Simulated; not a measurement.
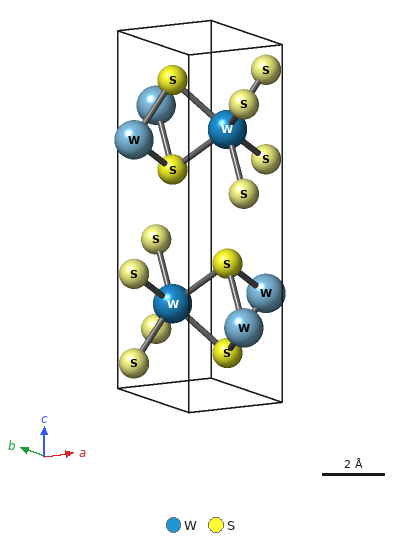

Fig. 1: The structure (ball-and-stick view of the cell of the calculation, seen at an oblique angle; neighbours outside the cell are drawn fainter).

Single-point calculation of WS$_{2}$

The run: single-point calculation of WS$_{2}$ (P6₃/mmc, 6 atoms in the cell). Method and program: DFT r2SCAN, scalar-relativistic, plane waves, PAW; levels and slopes on a dense k mesh at the converged density, no spin polarisation.

The structure derives from an entry of the Crystallography Open Database. Figures and captions count atoms from 1; the log counts them from 0 in places.

## Input
```yaml
crystal:
  lattice:
    - [3.18, 0.0, 0.0]
    - [-1.59, 2.75396078, 0.0]
    - [0.0, 0.0, 12.5]
  atoms:
    - { symbol: W, position: [0.33333333, 0.66666667, 0.25] }
    - { symbol: W, position: [0.66666667, 0.33333333, 0.75] }
    - { symbol: S, position: [0.33333333, 0.66666667, 0.625] }
    - { symbol: S, position: [0.66666667, 0.33333333, 0.125] }
    - { symbol: S, position: [0.33333333, 0.66666667, 0.875] }
    - { symbol: S, position: [0.66666667, 0.33333333, 0.375] }
basis:
  ecutwfc: 500
kpoints:
  mp_grid: { grid: [18, 18, 4] }
hamiltonian:
  xc: r2scan
scf:
  occupations: { method: gaussian, width: 0.05 }
output:
  forces: true
  eigenvalues: true
  eigenstates:
    nscf_kmesh: { grid: [42, 42, 10] }
    top_band: c6
    de_dk: true
    localisation: true
  stress: true
checkpoint:
  write: ck
  compress: false
  write_wavefunctions: false
  write_every: 100000
```

Run on 2 threads of Intel Xeon (Granite Rapids), 32 GiB of memory available, shared host.

Launched with:
```bash
dft run input.yaml --threads 2 --pin off --max-ram 5120MiB --backend cpu --events-out ev --progress --plain --runs-dir out
```

## Log
```
Engine: dft, x86_64-unknown-linux-gnu
Pseudopotentials: kind: paw
Pseudopotential: W, paw, valence charge 14, recommended cutoff 500 eV (meta_gga), W.paw
Pseudopotential: S, paw, valence charge 6, recommended cutoff 500 eV (meta_gga), S.paw
Functional definition: r2SCAN
  parameter k0 = 0.174
  parameter k1 = 0.065
  parameter a1 = 4.9479
  exchange = r2scan_x(k0 = k0, k1 = k1, a1 = a1)
  correlation = r2scan_c
Crystal: 6 atoms, lattice volume = 109.470 Å³
Basis set: ecut = 500 eV, 2775 PW (Γ), exchange–correlation on 96×96×384 points (64 copies of the dense FFT grid, shifted against one another)
Bands: 32, of which v1, the nominal top of the filled ones, is band 26 counted from 1 (25 counted from 0)
Symmetry: 24 space group operations
Space group: P63/mmc (ITA 194), of the structure as read, at distance tolerance 4.8e-5 Å
k-points: 111 of 1296
Non-local potential: W, projectors of the file, l = 0: 3, l = 1: 2, l = 2: 2, l = 3: 1
Non-local potential: S, projectors of the file, l = 0: 2, l = 1: 2, l = 2: 2
PAW form: soft (Blöchl's): semilocal exchange-correlation on the pseudo side does not see the compensation charge
PAW frozen core: W, regenerated for the run's functional (the file was generated under x = pbe(κ = 0.804, μ = 0.2195149727645171), c = pbe(β = 0.06672455060314922))
PAW frozen core: S, regenerated for the run's functional (the file was generated under x = pbe(κ = 0.804, μ = 0.2195149727645171), c = pbe(β = 0.06672455060314922))
PAW one-centre angular grid: W, 590 points (default); XC on 160 Gauss nodes
PAW one-centre angular grid: S, 302 points (default); XC on 160 Gauss nodes
Initial density: superposition of atomic densities (neutral atoms: chi_scale 0, normalization atom), corrected by the library's trained network
Initial wavefunctions: pseudopotential atomic-orbital guess
Functional: x = r2scan, c = r2scan; τ floored in thin density (d = 2e-4 eV/Å³)
SCF iter   1: F=—  HF=-24423.141200 eV  |F-HF|=—  |Δ(HF+E_count)|=         —  Δρ=7.80e-3  dr2=4.23e-2  dr2_τ=1.63e-1  ethr=1.77e-3  ⟨swp⟩=6.3  Hψ=16808  notcnv=0
preconditioner: auto → Resta (q_TF=auto, 2.410 Å⁻¹)  ε∞=6.8  [insulator: Δε(μ)=1.146 eV  Ē_g=8.817 eV  σ=0.050 eV  W_gap=1.00  n_scr=26 (ndim 8)  ℏωp=21.3 eV  f_vac=0.025  D(μ)=0.00/eV (n_scr^D=0)  ε∞_Penn≈6.8]
SCF iter   2: F=—  HF=-24423.278129 eV  |F-HF|=—  |Δ(HF+E_count)|=   1.37e-1  Δρ=4.60e-3  dr2=1.48e-2  dr2_τ=1.95e-3  ethr=8.13e-5  ⟨swp⟩=2.0  Hψ=6934  notcnv=0  defer=170
SCF iter   3: F=—  HF=-24423.282449 eV  |F-HF|=—  |Δ(HF+E_count)|=   4.32e-3  Δρ=2.64e-3  dr2=3.62e-3  dr2_τ=3.44e-4  ethr=2.85e-5  ⟨swp⟩=2.2  Hψ=4689  notcnv=0  defer=170
SCF iter   4: F=—  HF=-24423.285743 eV  |F-HF|=—  |Δ(HF+E_count)|=   3.29e-3  Δρ=2.21e-4  dr2=5.00e-5  dr2_τ=6.53e-6  ethr=6.95e-6  ⟨swp⟩=2.0  Hψ=5416  notcnv=0  defer=170
SCF iter   5: F=—  HF=-24423.285773 eV  |F-HF|=—  |Δ(HF+E_count)|=   3.03e-5  Δρ=6.99e-5  dr2=9.51e-6  dr2_τ=4.08e-7  ethr=9.62e-8  ⟨swp⟩=2.1  Hψ=5609  notcnv=0  defer=170
SCF iter   6: F=—  HF=-24423.285779 eV  |F-HF|=—  |Δ(HF+E_count)|=   6.50e-6  Δρ=1.32e-5  dr2=3.42e-7  dr2_τ=3.40e-8  ethr=1.83e-8  ⟨swp⟩=2.0  Hψ=5111  notcnv=0  defer=170
SCF iter   7: F=—  HF=-24423.285781 eV  |F-HF|=—  |Δ(HF+E_count)|=   2.12e-6  Δρ=2.64e-6  dr2=5.37e-9  dr2_τ=5.52e-10  ethr=6.58e-10  ⟨swp⟩=2.0  Hψ=5332  notcnv=0  defer=170
SCF iter   8: F=—  HF=-24423.285781 eV  |F-HF|=—  |Δ(HF+E_count)|=   9.34e-9  Δρ=5.39e-7  dr2=2.66e-10  dr2_τ=1.10e-11  ethr=1.03e-11  ⟨swp⟩=2.0  Hψ=5758  notcnv=0  defer=170
SCF iter   9: F=—  HF=-24423.285781 eV  |F-HF|=—  |Δ(HF+E_count)|=  4.18e-10  Δρ=8.76e-8  dr2=1.02e-11  dr2_τ=1.13e-12  ethr=1.00e-12  ⟨swp⟩=10.2  Hψ=22177  notcnv=0
SCF iter  10: F=-24423.285781 eV  HF=-24423.285781 eV  |F-HF|=3.27e-11  |Δ(HF+E_count)|=  2.55e-11  Δρ=1.50e-8  dr2=3.15e-13  dr2_τ=3.03e-14  ethr=1.00e-12  ⟨swp⟩=6.0  Hψ=15701  notcnv=0
SCF 1 converged in 10 iterations: F = -24423.285781 eV  dr2 = 3.15e-13
  greatest PAW one-centre occupation: 0.999 electrons in one spin orbital (limit 2), on the W atom at site 1 (counted from 0), in its partial waves of l = 0
```

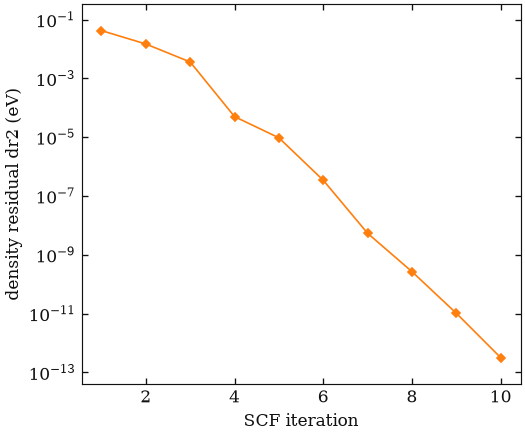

Fig. 2: Convergence of the self-consistent field: density residual dr2 against the SCF iteration. The residual falls at every step.

```
NSCF: frozen V_eff on 1014 k-points
SCF converged after 10 iterations
Free energy (F): -24423.285781 eV
Harris-Foulkes:  -24423.285781 eV  (|F-HF|=3.27e-11)
Internal energy: -24423.285781 eV  (E = F + TS)
E sigma→0 (E₀):  -24423.285781 eV
Fermi energy:    11.714016 eV
--- Per-component energies (eV) ---
  E_band       = -437.140127
  E_kinetic    = 1332.887662
  E_local      = -3639.652063  (includes V_loc(G=0)·N_el)
  E_nonlocal   = 115.524815
  E_hartree    = 1448.286320
  E_xc         = -866.595324
  E_vxc        = -899.810901  (∫ρ·V_xc dr)
  E_paw        = -19624.359014  (= ΣΔE_a)
  E_vpaw       = -287.143059  (= ΣTr[D̂ρ^β])
  E_aug_tail   = -0.000096  (compensation charges beyond the density's cutoff)
  E_vtau       = 44.480857  (kinetic-family band-sum trace: ∫τ·v_τ [+ j·A + Jᵃ·Aᵃ] dr)
  E_ewald      = -3187.763116
  E_core_change = -1.614965  (= ΣΔE_core)
  E_smearing   = -0.000000  (= −TS)
  E_closure    = 0.000000  (closes the sum)
  Σ components = -24423.285781   (vs F -24423.285781, Δ=0.00e0)
--- Forces (eV/Å), atoms counted from 1 ---
  atom   1  W      0.00000000     0.00000000     0.00000000
  atom   2  W      0.00000000    -0.00000000     0.00000000
  atom   3  S      0.00000000     0.00000000     0.11569724
  atom   4  S      0.00000000    -0.00000000     0.11569724
  atom   5  S     -0.00000000     0.00000000    -0.11569724
  atom   6  S      0.00000000    -0.00000000    -0.11569724
  max |Σ_I F_I| component: 9.25e-18 eV/Å
--- Stress (GPa, compression-positive) ---
        0.113535      -0.000000       0.000000
        0.000000       0.113535       0.000000
        0.000000       0.000000       0.469705
  P = ⅓ Tr σ = 0.2323 GPa (2.323 kbar)
--- Band table (eV; the first three rows and the last of 111) ---
  k-point 0: bands = ["-65.4172", "-65.4172", "-29.0522", "-29.0522", "-28.8944", "-28.8944", "-28.8944", "-28.8944", "-5.1333", "-4.9440", "-3.4904", "-3.1268", "3.3535", "4.3048", "7.2955", "7.4131", "7.4131", "7.4257", "7.4257", "8.6795", "8.6795", "8.7241", "8.7241", "9.4354", "10.0121", "11.1391", "13.5357", "13.5357", "13.5444", "13.5444", "13.6058", "13.6058"]
  k-point 1: bands = ["-65.4172", "-65.4172", "-29.0522", "-29.0522", "-28.8944", "-28.8944", "-28.8944", "-28.8944", "-5.1093", "-4.9764", "-3.4338", "-3.1776", "3.4681", "4.1284", "7.4149", "7.4149", "7.4239", "7.4239", "7.5622", "8.6860", "8.6860", "8.7176", "8.7176", "8.9264", "10.3996", "11.0596", "13.5337", "13.5337", "13.5359", "13.5359", "13.6358", "13.6358"]
  k-point 2: bands = ["-65.4172", "-65.4172", "-29.0522", "-29.0522", "-28.8944", "-28.8944", "-28.8944", "-28.8944", "-5.0469", "-5.0469", "-3.3030", "-3.3030", "3.7702", "3.7702", "7.4193", "7.4193", "7.4193", "7.4193", "8.1902", "8.1902", "8.7018", "8.7018", "8.7018", "8.7018", "10.8137", "10.8137", "13.5313", "13.5313", "13.5313", "13.5313", "13.6927", "13.6927"]
  k-point 110: bands = ["-65.3958", "-65.3958", "-29.1620", "-29.1620", "-29.1264", "-29.1264", "-28.9755", "-28.9755", "-2.5104", "-2.5104", "-2.3870", "-2.3870", "4.4410", "4.4410", "4.8409", "4.8409", "5.7732", "5.7732", "6.2243", "6.2243", "7.1658", "7.1658", "7.9244", "7.9244", "10.4338", "10.4338", "12.3871", "12.3871", "13.9480", "13.9480", "14.7222", "14.7222"]
--- Fermi surface from the table of eigenstates not read: on its mesh, or on one of the eight of every second point, the electrons fill whole bands (an insulator's do; a metal wants a denser output.eigenstates.nscf_kmesh) ---
```

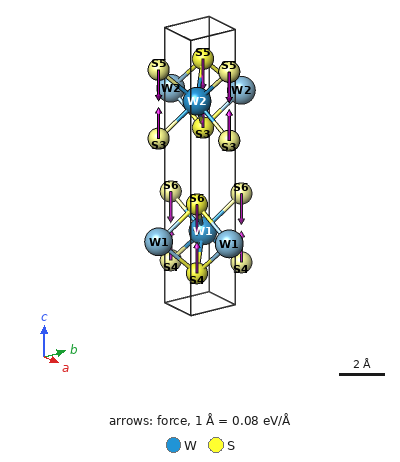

Fig. 3: Forces on the atoms as pink arrows (ball-and-stick view of the cell of the calculation, seen slightly off an axis; neighbours outside the cell are drawn fainter; atoms are numbered from 1 in the order of the input). The largest act on all 4 S atoms (0.12 eV/Å). The geometry is not a stationary point of this energy.

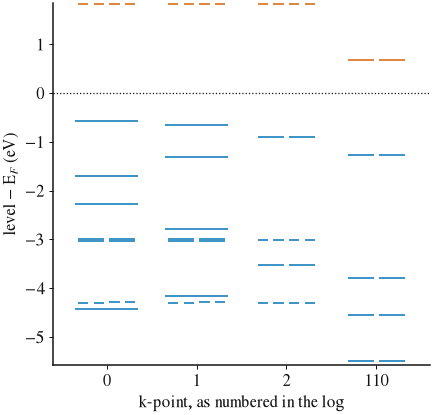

Fig. 4: Kohn–Sham levels near the Fermi level (dotted) at the few k-points that the log prints; levels within 0.02 eV of each other stand side by side. Among these points the highest filled and lowest empty levels are 1.25 eV apart; the gap on the full mesh, 1.15 eV, has an edge at a point that isn't printed.

## Key numbers

```csv
quantity,value
outcome,converged
space group (tolerance 0.01 Å),P6₃/mmc (194)
electrons treated,52
free energy,−24423.2858 eV
Fermi energy,11.714 eV
gap on the k-point mesh,1.15 eV
pressure,0.23 GPa
largest force (length of the vector),0.116 eV/Å
wall time,86 s (CPU time 2.8 min)
peak memory,2.2 GiB
```

## Notes

Spin–orbit coupling is left out, which matters for W.
